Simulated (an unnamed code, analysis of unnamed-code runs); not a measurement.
# A defect in a sheet: Rh_Cl (site 2) in monolayer RhCl3, part 3 of 3

Question: what does Rh_Cl (site 2) cost in monolayer RhCl3, which spin state does it take, and where do its states lie against the vacuum level? Model: a cell of 32 host atoms with 1 Cl taken out and 1 Rh put in, with vacuum above and below.

unnamed code; plane-wave PAW DFT, PBEsol and HSE06; supercells relaxed in a periodic cell with vacuum, the primitive cell and the final single points with the Coulomb interaction cut along the normal.

So far. Step 4 (Band edges against the vacuum level): The band edges were searched for over the zone, on the density of this mesh. The valence top lies 6.48 eV and the conduction bottom 4.73 eV below the vacuum level: a gap of 1.75 eV. Step 5 (Relaxing the neutral defect): With the common shift of the atoms taken out, the largest displacement is 1.13 Å, and the sheet with its defect is 0.51 Å thicker than the perfect one.

### Step 6. Energies and states on the vacuum scale

Level of this step: plane-wave PAW DFT, PBEsol, Coulomb cut-off along the normal; single point of a defect in a monolayer on the structure relaxed with PBEsol (unnamed code).

Single points with the cut-off give energies without the images along the normal, and levels against the vacuum; the images in the plane remain.

The cell differs from the one that the last finished run ended in (c 17.000 → 32.000 Å).

q0.point.pbesol/input.yaml

```yaml
crystal:
  lattice:
    - [11.91672137, -0.00254519, 0.0]
    - [-5.9556175, 10.32176704, 0.0]
    - [0.0, 0.0, 32.0]
  atoms:
    - { symbol: Rh, position: [0.34103829, 0.0037602, 0.49837073] }
    - { symbol: Rh, position: [0.00369481, 0.33512255, 0.49904376] }
[... 15 atom lines left out ...]
    - { symbol: Rh, position: [0.50382697, 0.34164473, 0.50061365] }
    - { symbol: Cl, position: [0.53236245, 0.52633986, 0.5288859] }
    - { symbol: Cl, position: [0.66382323, 0.35528922, 0.54422234] }
[... 1 atom line left out ...]
    - { symbol: Cl, position: [0.83727399, 0.35148407, 0.46465166] }
[... 1 atom line left out ...]
    - { symbol: Rh, position: [0.67257781, 0.58047211, 0.4767128] }
    - { symbol: Rh, position: [0.83443901, 0.51247364, 0.50754309] }
[... 6 atom lines left out ...]
    - { symbol: Cl, position: [0.6766516, 0.99549115, 0.45791912] }
  periodic: [true, true, false]
basis:
  ecutwfc: 420
  xc_grid: 2
hamiltonian:
  xc: pbesol
kpoints:
  mp_grid: { grid: [1, 1, 1] }
scf:
  occupations: { method: fermi_dirac, width: 0.01 }
  max_iter: 60
output:
  forces: true
  eigenvalues: true
  eigenstates: { localisation: true }
  populations: true
  band_densities: [{ bands: [v1, v1] }, { bands: [c1, c1] }]
  write_density: true
  write_potential: true
  volumetric_format: npy
checkpoint:
  write: "../q0.point.pbesol.run"
  compress: false
  write_wavefunctions: false
  write_every: 100000
```

Run with:

```bash
$ dft run input.yaml --threads 4 --pin off --max-ram 10362MiB --backend cpu --events-out ev --progress --plain --runs-dir out
```

Numbers of over 12 decimals in the logs are rounded to 6 here.

The log of the run:

```text
[...]
Crystal: 32 atoms, lattice volume = 3935.567 Å³
Basis set: ecut = 420 eV, 76871 PW (Γ), exchange–correlation on 160×160×432 points (8 copies of the dense FFT grid, shifted against one another)
Bands: 189, of which v1, the nominal top of the filled ones, is band 157 counted from 1 (156 counted from 0)
Symmetry: 1 space group operations
[...]
k-points: 1
[...]
SCF iter   1: F=—  HF=-81464.067864 eV  |F-HF|=—  |Δ(HF+E_count)|=         —  Δρ=3.93e-3  dr2=7.63e-1  ethr=1.77e-3  ⟨swp⟩=11.0  Hψ=1007  notcnv=0  defer=16
[...]
SCF iter  14: F=-81463.918706 eV  HF=-81463.918706 eV  |F-HF|=7.07e-8  |Δ(HF+E_count)|=   1.65e-7  Δρ=1.20e-6  dr2=5.99e-8  ethr=3.18e-11  ⟨swp⟩=50.0  Hψ=2766  notcnv=0
SCF 1 converged in 14 iterations: F = -81463.918706 eV  dr2 = 5.99e-8
[...]
SCF converged after 14 iterations
Free energy (F): -81463.918706 eV
[...]
Internal energy: -81463.918706 eV  (E = F + TS)
E sigma→0 (E₀):  -81463.918706 eV
Fermi energy:    -5.535963 eV
[...]
--- Forces (eV/Å), atoms counted from 1 ---
  atom   1  Rh    -0.00234672     0.00073107     0.00459809
  atom   2  Rh     0.00059370    -0.00092011    -0.00220421
  [... 3 atoms left out ...]
  atom   6  Cl     0.00119597     0.00712573     0.00377346
  atom   7  Cl    -0.00027804     0.00228647     0.00177504
  [... 10 atoms left out ...]
  atom  18  Rh     0.00329747    -0.00204829    -0.00083813
  atom  19  Cl    -0.00989522    -0.00515659    -0.00262833
  atom  20  Cl    -0.00220817     0.00821120    -0.00707059
  [... 1 atom left out ...]
  atom  22  Cl    -0.00030354    -0.00097951     0.00145659
  [... 1 atom left out ...]
  atom  24  Rh     0.01842576    -0.00568976     0.00906224
  atom  25  Rh    -0.00167091     0.00366183    -0.00688987
  [... 4 atoms left out ...]
  atom  30  Cl     0.00392842    -0.00347434    -0.00110405
  atom  31  Cl    -0.00151122    -0.00137605    -0.00065985
  [... 1 atom left out ...]
  max |Σ_I F_I| component: 6.15e-5 eV/Å
--- Band table (eV) ---
[...]
° read free of the cell's end (the report's vacuum.weakly_bound_levels)
--- Löwdin populations: 32 sites ---
  site symbol       q [e]
     0     Rh     16.3657
     1     Rh     16.3592
  [... 3 atoms left out ...]
     5     Cl      7.1621
     6     Cl      7.1601
  [... 10 atoms left out ...]
    17     Rh     16.5222
    18     Cl      6.9017
    19     Cl      7.1425
  [... 1 atom left out ...]
    21     Cl      7.1730
  [... 1 atom left out ...]
    23     Rh     16.7601
    24     Rh     16.4890
  [... 4 atoms left out ...]
    29     Cl      7.1399
    30     Cl      7.1557
  [... 1 atom left out ...]
  spilling = 0.005407 (of n_electrons = 314.000000)
--- Band densities, each state counted as filled ---
  window                                       electrons  max residual (eV)  cut levels
  bands: [v1, v1]                               2.000000             1.0e-9           0
  bands: [c1, c1]                               2.000000             1.2e-4           0
```

The job ended after 39 s (4 threads of Arm Neoverse V1, shared host; peak memory 2.8 GiB; 2.5 min of CPU time).

With the cut-off the largest force on the relaxed structure is 0.021 eV/Å, so the structure stays at rest.

From eigenstates.tsv, first k-point; energies on the run's zero. The participation number counts the atoms that a state is spread over, of 32; bands count from 0.

```
spin  band  energy (eV)  occupation  participation  largest share on  share
both   151       -6.368        2.00            8.5              Rh25   0.23
both   152       -6.221        2.00            6.0              Rh18   0.27
both   153       -6.175        2.00            6.1              Rh18   0.34
both   154       -6.021        2.00            4.4              Rh24   0.41
both   155       -5.976        2.00            5.7              Rh24   0.33
both   156       -5.834        2.00            2.4              Rh24   0.63
both   157       -5.238        0.00            5.2              Rh24   0.39
both   158       -4.915        0.00            5.4               Rh9   0.38
both   159       -4.858        0.00            5.7              Rh17   0.37
both   160       -4.732        0.00            5.6              Rh26   0.38
both   161       -4.676        0.00           14.1               Rh2   0.16
```

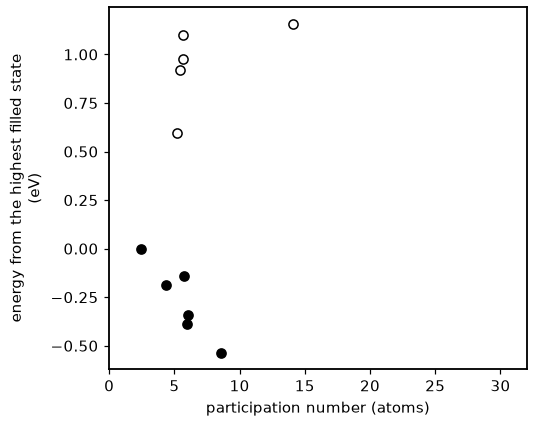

States next to the filling edge at the first k-point: energy against spread. Filled marks are occupied, open marks empty.

Under PBEsol at the zone centre alone, the highest filled state is spread over 2 of 32 atoms, and the lowest empty one, 0.60 eV above it, is spread over 5 of 32 atoms.

Löwdin populations of the atoms near the centre, and their excess over far atoms of the same element, which can also hold differences between inequivalent host sites (the log counts sites from 0):

```
atom  distance from the centre (Å)  electrons  excess
Rh24                          1.13     16.760   0.390
Rh18                          2.35     16.522   0.152
Rh25                          2.39     16.489   0.119
Cl19                          2.90      6.902  -0.242
Cl20                          3.17      7.143  -0.001
Cl22                          3.20      7.173   0.030
Cl31                          3.28      7.156   0.012
 Cl6                          3.29      7.162   0.019
```

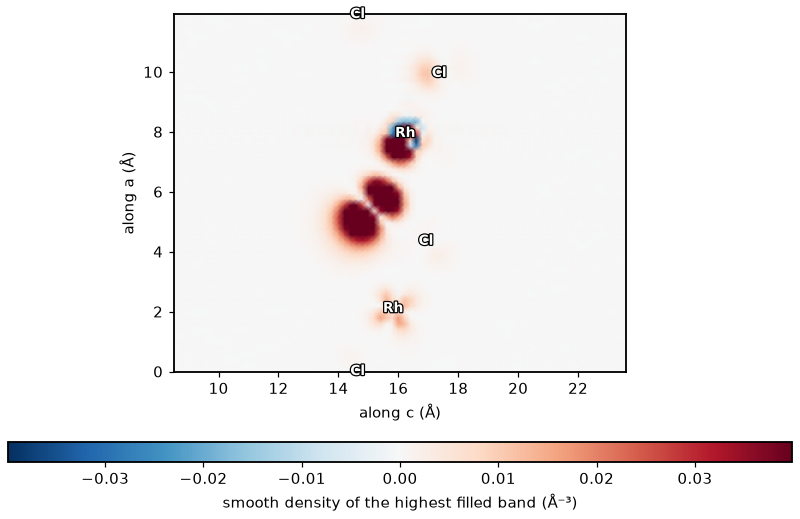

Smooth density of the highest filled band in the ca plane at fractional y = 0.498, through the centre, with atoms of Cl and Rh within 0.45 Å of it. The far vacuum is left out of the map.

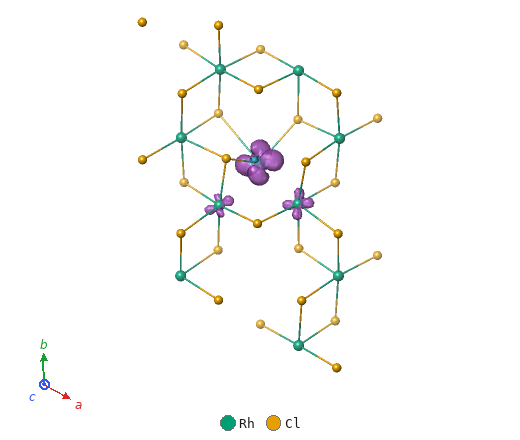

Surfaces of smooth density of the highest filled band = ±0.16 Å⁻³, which hold about 50 % of the integral of its size. The two colours are the two signs. Bonds to atoms that aren't drawn are left out.

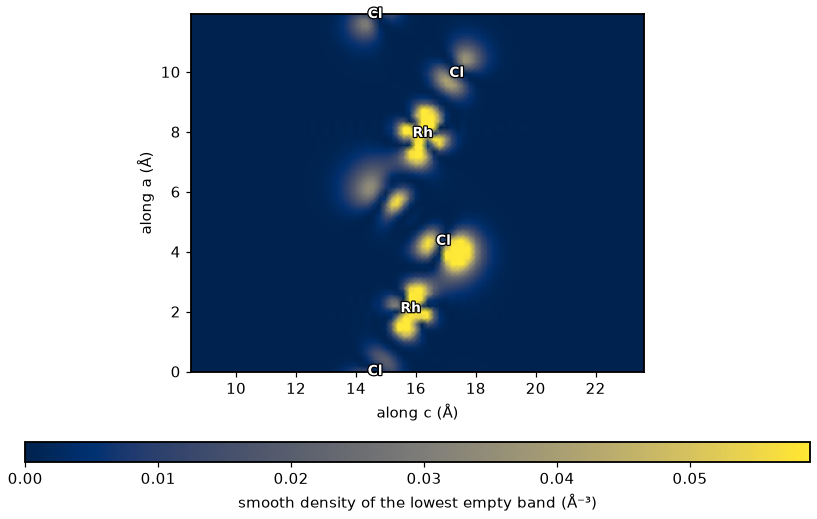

Smooth density of the lowest empty band in the ca plane at fractional y = 0.498, through the centre, with atoms of Cl and Rh within 0.45 Å of it. The far vacuum is left out of the map.

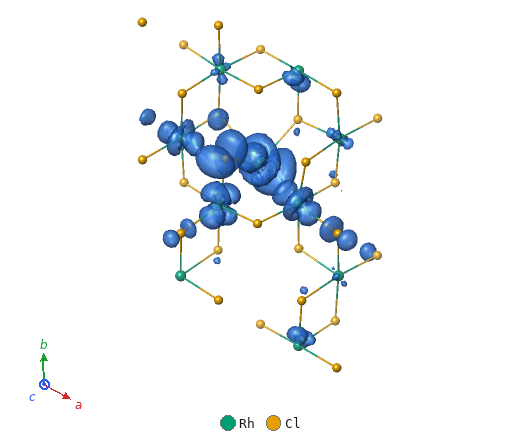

Surface of smooth density of the lowest empty band = 0.015 Å⁻³, which holds about 70 % of the integral of its size. Bonds to atoms that aren't drawn are left out.

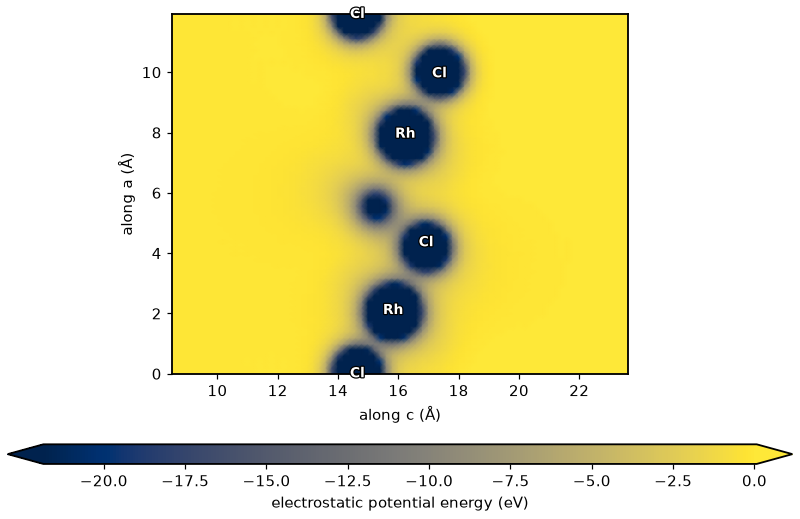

Electrostatic potential energy in the ca plane at fractional y = 0.498, through the centre, with atoms of Cl and Rh within 0.45 Å of it. With pseudopotentials it is smooth inside the atoms' cores, unlike the true potential. The far vacuum is left out of the map.

Formation energy from total energies, with Cl (Cl2 molecule) and Rh (fcc) as references:

```csv
total moment (μB),formation energy (eV)
0,4.43
2,4.57
```

At the limits that the elements set: 7.34 eV (Cl-rich) and 3.46 eV (Rh-rich); other compounds of these elements are not counted.

### Step 7. The same structures under HSE06

HSE06 on the structures relaxed with PBEsol shows how much of the energy belongs to the functional at a fixed structure; lattice and atoms are not at rest under it. Exact exchange opens the gap and binds carriers more tightly; the cell is sampled at its zone centre alone, to afford it.

q0.point.hse06/input.yaml, as its differences from q0.point.pbesol/input.yaml of step 6:

```diff
@@ -24,3 +24,3 @@
 hamiltonian:
-  xc: pbesol
+  xc: hse06
 kpoints:
@@ -33,10 +33,4 @@
   eigenvalues: true
-  eigenstates: { localisation: true }
-  populations: true
-  band_densities: [{ bands: [v1, v1] }, { bands: [c1, c1] }]
-  write_density: true
-  write_potential: true
-  volumetric_format: npy
 checkpoint:
-  write: "../q0.point.pbesol.run"
+  write: "../q0.point.hse06.run"
   compress: false
```

The log of the run:

```text
[...]
Crystal: 32 atoms, lattice volume = 3935.567 Å³
Basis set: ecut = 420 eV, 76871 PW (Γ), exchange–correlation on 160×160×432 points (8 copies of the dense FFT grid, shifted against one another)
Bands: 189, of which v1, the nominal top of the filled ones, is band 157 counted from 1 (156 counted from 0)
Symmetry: 1 space group operations
[...]
k-points: 1
[...]
SCF iter   1: F=—  HF=-82470.722505 eV  |F-HF|=—  |Δ(HF+E_count)|=         —  Δρ=3.40e-3  dr2=5.02e-1  ethr=1.77e-3  ⟨swp⟩=20.0  Hψ=1040  notcnv=4
[...]
SCF iter  10: F=-82470.652790 eV  HF=-82470.652786 eV  |F-HF|=3.68e-6  |Δ(HF+E_count)|=   2.40e-5  Δρ=2.31e-5  dr2=1.01e-5  ethr=1.97e-8  ⟨swp⟩=6.0  Hψ=403  notcnv=0  defer=2
SCF 1 stopped early in 10 iterations: F = -82470.652790 eV  dr2 = 1.01e-5
[...]
Internal energy: -82507.634798 eV  (E = F + TS)
E sigma→0 (E₀):  -82507.634798 eV
Fermi energy:    -5.802857 eV
[...]
--- Forces (eV/Å), atoms counted from 1 ---
  atom   1  Rh    -0.05759515     0.11297081     0.07612635
  atom   2  Rh    -0.10675522     0.08952978     0.03784929
  [... 3 atoms left out ...]
  atom   6  Cl    -0.17473933     0.03072118    -0.18983149
  atom   7  Cl     0.05973881    -0.02129322    -0.18601209
  [... 10 atoms left out ...]
  atom  18  Rh     0.24013464     0.07572441    -0.22655881
  atom  19  Cl    -0.27351588     0.05633091     0.59127792
  atom  20  Cl     0.03701405    -0.09116461     0.26268419
  [... 1 atom left out ...]
  atom  22  Cl     0.05234183    -0.12180581    -0.23559888
  [... 1 atom left out ...]
  atom  24  Rh     0.25131300    -0.61858853    -0.30680775
  atom  25  Rh    -0.15860775     0.04215067    -0.08979334
  [... 4 atoms left out ...]
  atom  30  Cl     0.02920700     0.40802241    -0.19868045
  atom  31  Cl     0.08467118     0.12036274    -0.19037879
  [... 1 atom left out ...]
  max |Σ_I F_I| component: 1.42e-4 eV/Å
--- Band table (eV) ---
[...]
the weakly bound empty levels are not read free of the cell's end (exact_exchange)
[key lines of the parts left out:]
Free energy (F): -82507.634798 eV
```

Elapsed: 6.9 min, on 4 threads; peak memory 5.5 GiB.

Formation energy from total energies, with Cl (Cl2 molecule) and Rh (fcc) as references:

```
total moment (μB)  formation energy (eV)
                0                   3.95
```

At the limits that the elements set: 7.46 eV (Cl-rich) and 2.78 eV (Rh-rich); other compounds of these elements are not counted.

Against PBEsol the formation energy goes from 4.43 to 3.95 eV.

### Step 8. Outcome

```yaml
valence_top_of_the_perfect_sheet_below_vacuum: 6.48 eV
gap_of_the_perfect_sheet_pbesol: 1.75 eV
largest_displacement_common_shift_taken_out: 1.13 Å
atoms_nearest_to_the_centre: Rh 1.13, Rh 2.35, Rh 2.39, Cl 2.90, Cl 3.17, Cl 3.20 Å
formation_energy_elements_as_references_pbesol: 4.43 eV
formation_energy_elements_as_references_hse06: 3.95 eV
moment_of_the_lowest_state_among_those_obtained: 0 μB
```

In words: Under PBEsol the neutral defect costs 4.43 eV against the perfect sheet and the elements' reference phases, lowest with the moment held at 0 μB; the state with 2 μB lies 0.14 eV higher. The two ended in unlike structures (atoms up to 0.7 Å apart), and neither moment was tried on the other's structure, so this difference is not that of the spin alone. Across PBEsol and HSE06 the formation energy spans 0.48 eV on one structure. Not obtained: single point, charge 0, HSE06 at 2 μB (time limit). What this leaves open: the images lie 11.9 Å apart in the plane; Kohn–Sham levels are not transition levels, and excitons, strong in sheets, are left out; the binding of the gas molecule that sets a chemical potential is uncorrected; a free-standing sheet, no substrate.

[Logs are printed without paths, hosts, clocks, repeated set-up lines and the standing remarks that a program may print on its own settings, such as how far it seeks lower states.]

[Hosts, paths, dates, database ids (printed as entryN), source tags and the programs' standing remarks are cut or masked in the printed files.]

[Maps of the electrostatic potential energy from the unnamed code leave out the sawtooth potential of an applied field or a dipole correction, so their vacuum need not be flat.]
